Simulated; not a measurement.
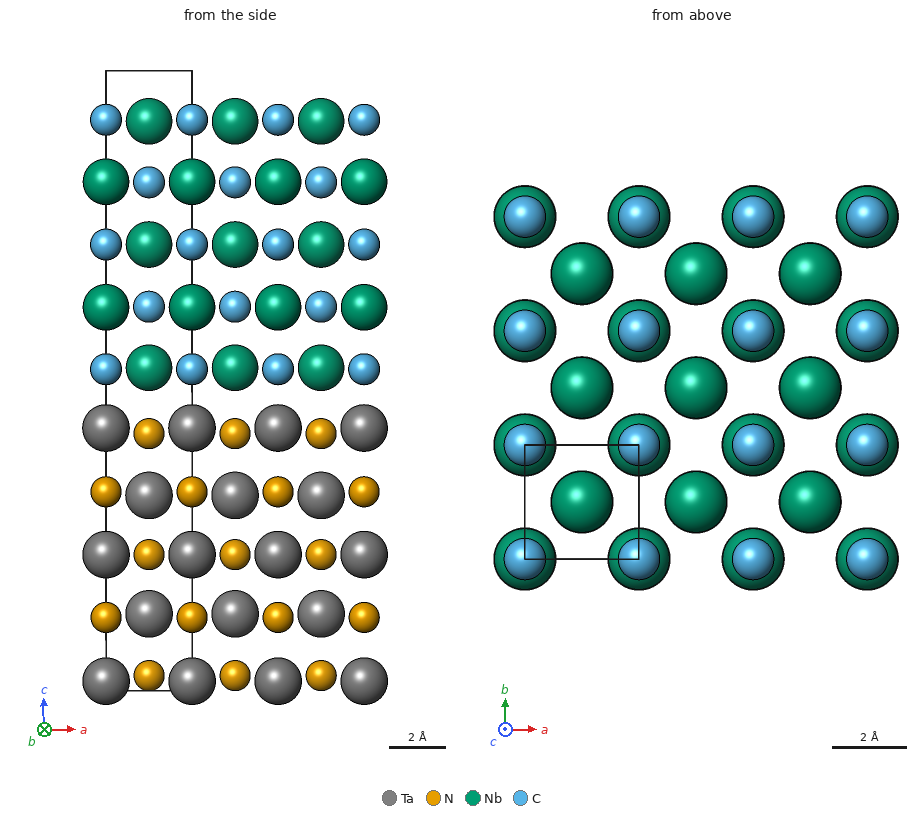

A spheres-only picture of a periodic stack of two materials, seen from the side and from above; the box is the simulation cell in a reduced setting, and 3×3 cells are drawn in the plane (a layer on the cell's face shows at both ends).

Q: Identify both sides of the interface and their planes.

A: TaN (1 0 0) (Fm-3m, 10 atoms) and NbC (1 0 0) (Fm-3m, 10 atoms).

Q: Give the in-plane cell and the period of the stack.

A: The in-plane vectors are 3.11 and 3.11 Å long, those of TaN, to which NbC is strained; the stack repeats after 22.4 Å.

The atoms and the stacking vector were relaxed with the program, DFT r2SCAN, scalar-relativistic, plane waves, PAW, the in-plane cell held. The two parents, named as they started, are listed structures, not always the stable forms, and thin layers can change their stacking on relaxation.

The r2SCAN cell relaxation behind this (20 atoms in its input) needed 10 min of wall time on 4 threads of Arm Neoverse V1, with a peak memory of 2.4 GiB. The host was shared with other jobs. The program was a development build.
